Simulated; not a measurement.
**Run report: CO, geometry relaxation**

CO, computed with RKS PBE0-D4/def2-TZVP.

Figures and captions count atoms from 1; the log counts them from 0 in places.

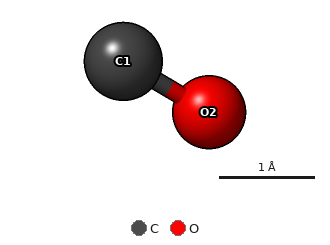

Fig. 1: The starting structure (ball-and-stick view, seen at an oblique angle; atoms are numbered from 1 in the order of the input). Bond lengths as drawn: C–O 1.12 Å.

The input:
```yaml
crystal:
  periodic: [false, false, false]
  atoms:
    - {symbol: C, position_ang: [-0.040120, 0.132321, 2.766771]}
    - {symbol: O, position_ang: [0.006646, -0.032825, 1.656237]}
basis:
  gaussian: {orbitals: def2-TZVP}
hamiltonian: {xc: pbe0, dispersion: d4}
relax: {f_tol: 0.005, max_steps: 200}
```

Machine: 4 threads of Arm Neoverse V1, 23 GiB of memory available, shared host.

Command:
```bash
dft run in.yaml --threads 4 --pin off --events-out ev --progress --plain --max-ram 9574MiB
```

The program's output:
```
Functional definition: PBE0
  name "PBE0"
  cite "Adamo & Barone, J. Chem. Phys. 110, 6158 (1999) doi:10.1063/1.478522"
  cite "Perdew, Burke & Ernzerhof, Phys. Rev. Lett. 77, 3865 (1996) doi:10.1103/PhysRevLett.77.3865"
  parent pbe
  parameter a = 0.25
  parameter kappa = 0.804
  parameter beta = 0.06672455060314922
  exchange = (1 - a)*pbe_x(kappa = kappa, mu = beta*pi^2/3) + a*exact_x
  correlation = pbe_c(beta = beta)
331 factors; their error is unknown
mean field evaluation 1: about -3079.5649 eV, gradient 3.2e1 eV
mean field evaluation 2: about -3075.8043 eV, gradient 5.7e1 eV
mean field evaluation 4: about -3081.1592 eV, gradient 6.3e-1 eV
mean field evaluation 8: about -3081.1718 eV, gradient 1.5e-1 eV
mean field -3081.17183766 eV, -113.2309765408 hartree, gradient 2.3e-5 eV, S^2 0.000000; 0 other end points of the search recorded, 0 dependent functions left out
the calculation of the forces begins
reference -3081.17185361 eV, -113.2309771269 hartree; 7, 7 occupied and 55, 55 virtual orbitals, 331 factors
relax step   1: F+E_penalty+E_count = -3081.18043724 eV  Δ(F+E_penalty+E_count) = +0.000e0 eV  max|allowed force component| = 4.164e-2 eV/Å  Δτ_max = 0.0000 Å  (23 SCF iters, accepted)
these checks for a lower state are left out or cut short: starts, cluster_reference, orbital_swaps, neighbouring_geometries, increment
331 factors; their error is unknown
mean field evaluation 16: about -3081.1600 eV, gradient 1.5e-1 eV
mean field -3081.17184466 eV, -113.2309767980 hartree, gradient 1.9e-5 eV, S^2 0.000000; 0 other end points of the search recorded, 0 dependent functions left out
the calculation of the forces begins
reference -3081.17186061 eV, -113.2309773841 hartree; 7, 7 occupied and 55, 55 virtual orbitals, 331 factors
relax step   2: F+E_penalty+E_count = -3081.18044427 eV  Δ(F+E_penalty+E_count) = -7.026e-6 eV  max|allowed force component| = 7.236e-4 eV/Å  Δτ_max = 0.0002 Å  (28 SCF iters, accepted)
331 factors; their error is unknown
mean field evaluation 32: about -3075.8174 eV, gradient 5.7e1 eV
mean field -3081.17184466 eV, -113.2309767980 hartree, gradient 1.9e-5 eV, S^2 0.000000; 1 other end points of the search recorded, 0 dependent functions left out
the calculation of the forces begins
reference -3081.17186061 eV, -113.2309773841 hartree; 7, 7 occupied and 55, 55 virtual orbitals, 331 factors
Total energy: -3081.18046022 eV, -113.2312934138 hartree
Atom 0 at    -0.040113     0.132296     2.766603 Å, force    -0.000030     0.000108     0.000724 eV/Å
Atom 1 at     0.006639    -0.032800     1.656405 Å, force     0.000030    -0.000108    -0.000724 eV/Å
Dipole moment:     0.001107    -0.003909    -0.026288 e Å
```

Trajectory as extended XYZ (Å, eV, eV/Å), 2 frames, from step=1 to step=2:
```
2
Properties=species:S:1:pos:R:3:forces:R:3 step=1 energy=-3081.18044
C    -0.0401    0.1323    2.7668    0.0018  -0.0062  -0.0416
O     0.0066   -0.0328    1.6562   -0.0018   0.0062   0.0416
2
Properties=species:S:1:pos:R:3:forces:R:3 step=2 energy=-3081.18044
C    -0.0401    0.1323    2.7666    0.0000   0.0001   0.0007
O     0.0066   -0.0328    1.6564    0.0000  -0.0001  -0.0007
```

Summary:

```json
{"quantity": "outcome", "value": "converged"}
{"quantity": "total energy", "value": "−3081.1805 eV"}
{"quantity": "mean-field energy", "value": "−3081.1719 eV"}
{"quantity": "dispersion energy", "value": "−0.0086 eV"}
{"quantity": "SCF solution under orbital rotations", "value": "stable"}
{"quantity": "largest force (length of the vector) at the end", "value": "0.001 eV/Å"}
{"quantity": "dipole moment", "value": "0.13 D"}
{"quantity": "wall time", "value": "0.55 s (CPU time 1.6 s)"}
{"quantity": "peak memory", "value": "0.43 GiB"}
```
